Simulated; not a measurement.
**Cd(CN)2 (C2CdN2): Born-Oppenheimer dynamics**

What does Cd(CN)2 (C2CdN2) do in its first 15 fs at constant energy, with the temperature set to 1500 K?

Program: an electronic-structure code, Gaussian basis. Level of theory: PBE/def2-SVP. These are calculated values, not measurements.

1 further run of the same task is left out (set aside as unsound or not needed).

### 1 The relaxed structure

The structure was relaxed beforehand with r2SCAN-D4/def2-SVP. Cd takes the def2 core potential; no spin-orbit term is included.

5 atoms, charge 0, spin multiplicity 1.

Atoms are counted from 1 here; the program's logs count them from 0.

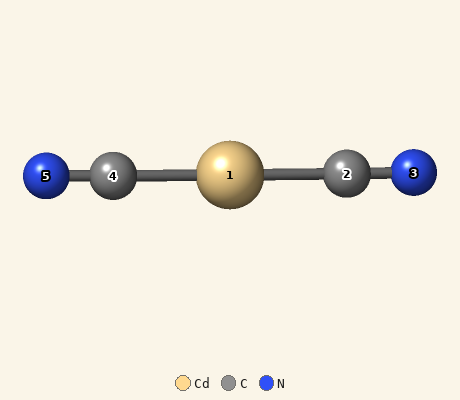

The geometry (cadmium orange, carbon grey, nitrogen blue); atoms are numbered from 1 in the order of the file.

### 2 The run

The input, in.yaml:

```yaml
crystal:
  periodic: [false, false, false]
  atoms:
    - {symbol: Cd, position_ang: [0.006632, 0.002439, -0.000033]}
    - {symbol: C, position_ang: [0.007320, 0.012718, 2.040948]}
    - {symbol: N, position_ang: [0.001311, 0.016558, 3.207415]}
    - {symbol: C, position_ang: [-0.001204, -0.010250, -2.040981]}
    - {symbol: N, position_ang: [-0.014060, -0.021464, -3.207349]}
basis:
  gaussian: {orbitals: def2-SVP}
hamiltonian: {xc: {name: PBE}}
md: {timestep: 1 fs, n_steps: 15, ensemble: nve, temperature: 1500, initial_velocities: maxwell_boltzmann, seed: 466}
scf: {omitted_lower_state_checks: [starts]}
```

Command:

```sh
$ dft run in.yaml --threads 4 --pin off --events-out ev --progress --plain --max-ram 3916MiB
```

What it wrote (excerpt; [...] marks lines left out):

```text
Functional definition: PBE
  name "PBE"
  cite "Perdew, Burke & Ernzerhof, Phys. Rev. Lett. 77, 3865 (1996) doi:10.1103/PhysRevLett.77.3865"
  parent pbe
[...]
968 factors; their error is unknown
[...]
mean field -9606.96563087 eV, -353.0494750992 hartree, gradient 2.6e-5 eV, S^2 0.000000; 0 other end points of the search recorded, 0 dependent functions left out
[...]
reference -9606.96566956 eV, -353.0494765210 hartree; 23, 23 occupied and 64, 64 virtual orbitals, 968 factors
md step     0: t =     0.00 fs  T =  1500.0 K  F+E_penalty+E_count = -9606.96563087 eV  E_kin = 0.581670 eV  conserved = -9606.38396087 eV  (26 SCF iters)
[...]
md step     4: t =     4.00 fs  T =   863.5 K  F+E_penalty+E_count = -9606.70929180 eV  E_kin = 0.334863 eV  conserved = -9606.37442920 eV  (30 SCF iters)
[...]
md step     8: t =     8.00 fs  T =  1388.8 K  F+E_penalty+E_count = -9606.92144033 eV  E_kin = 0.538553 eV  conserved = -9606.38288722 eV  (31 SCF iters)
[...]
md step    12: t =    12.00 fs  T =   769.0 K  F+E_penalty+E_count = -9606.67064496 eV  E_kin = 0.298204 eV  conserved = -9606.37244049 eV  (30 SCF iters)
[...]
md step    14: t =    14.00 fs  T =  1057.3 K  F+E_penalty+E_count = -9606.79076389 eV  E_kin = 0.410008 eV  conserved = -9606.38075548 eV  (30 SCF iters)
[...]
md step    15: t =    15.00 fs  T =  1198.9 K  F+E_penalty+E_count = -9606.84848381 eV  E_kin = 0.464911 eV  conserved = -9606.38357262 eV  (12 SCF iters)
Total energy: -9606.84852272 eV, -353.0451714543 hartree
Atom 0 at    -0.014612     0.003932     0.000047 Å, force     0.210170    -0.250958     0.205127 eV/Å
Atom 1 at     0.234788    -0.053878     2.061193 Å, force    -0.253751     0.129232    -1.452781 eV/Å
Atom 2 at    -0.050914     0.063061     3.186470 Å, force    -0.005481     0.008621     1.108880 eV/Å
Atom 3 at    -0.132856    -0.049059    -2.055063 Å, force     0.041585     0.137601     1.028764 eV/Å
Atom 4 at     0.126499     0.010434    -3.192328 Å, force     0.007476    -0.024496    -0.889990 eV/Å
Dipole moment:    -0.050055     0.010156    -0.004165 e Å
Checks for a lower state left out: starts
```

Wall time 9.5 s (4 threads of Arm Neoverse V2, shared host).

### 3 The trajectory

Step by step, with energies from the first frame:

```tsv
time (fs)	T (K)	potential (meV)	conserved (meV)	C2–N3 (Å)
0.0	1500	0.0	0.00	1.166
1.0	1468	13.6	1.23	1.193
2.0	1271	93.4	4.50	1.216
3.0	1028	190.8	7.68	1.234
4.0	864	256.3	9.53	1.242
5.0	852	260.7	9.55	1.242
6.0	995	203.7	7.69	1.232
7.0	1216	114.7	4.43	1.214
8.0	1389	44.2	1.07	1.190
9.0	1392	41.8	-0.09	1.164
10.0	1195	121.0	2.87	1.141
11.0	920	233.6	8.52	1.124
12.0	769	295.0	11.52	1.119
13.0	848	261.3	8.62	1.125
14.0	1057	174.9	3.21	1.143
15.0	1199	117.1	0.39	1.167
```

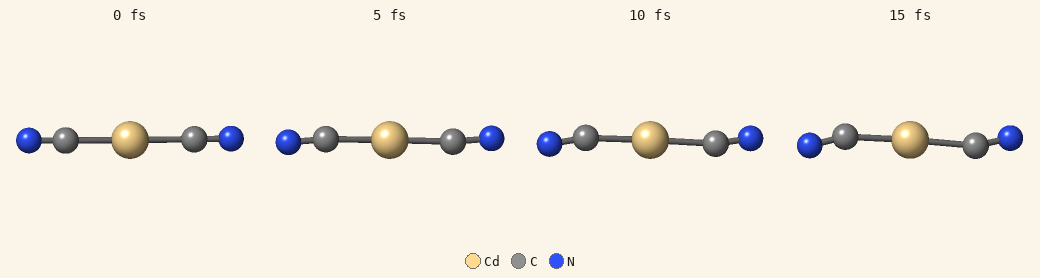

Four frames; sticks are those of the first frame.

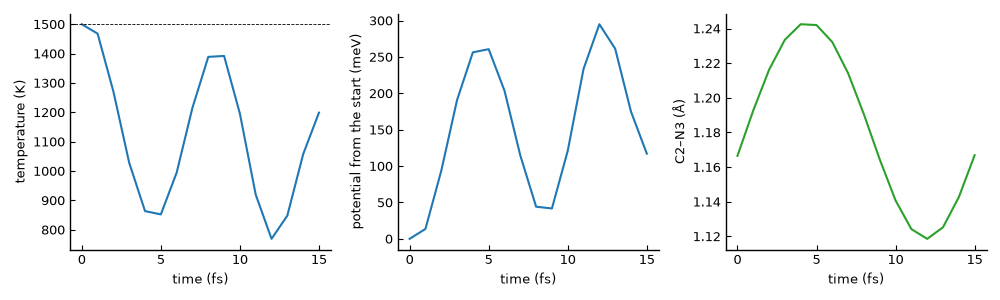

Temperature (the set value dashed), potential energy and the bond that swings most.

Positions (Å) and forces (eV/Å) at 15.0 fs:

```xyz
5

Cd   -0.015    0.004    0.000    0.210   -0.251    0.205
C     0.235   -0.054    2.061   -0.254    0.129   -1.453
N    -0.051    0.063    3.186   -0.005    0.009    1.109
C    -0.133   -0.049   -2.055    0.042    0.138    1.029
N     0.126    0.010   -3.192    0.007   -0.024   -0.890
```

### 4 What came out

| quantity | value |
| --- | --- |
| length | 15 steps of 1.0 fs |
| temperature, first and last frame | 1500, 1199 K |
| temperature, second half | mean 1096 K, from 769 to 1392 K |
| swing of the potential | 295 meV |
| largest change of the conserved energy | 11.52 meV |
| range of C2–N3 | 1.119 to 1.242 Å |

What this shows: The temperature starts at 1500 K and ranges from 769 to 1500 K; in so small a system it swings widely. The conserved energy moves by 11.52 meV, 3.9 % of the potential's swing. C2–N3 swings most, by 0.12 Å; no bond breaks. A run of 15 fs gives no averages.
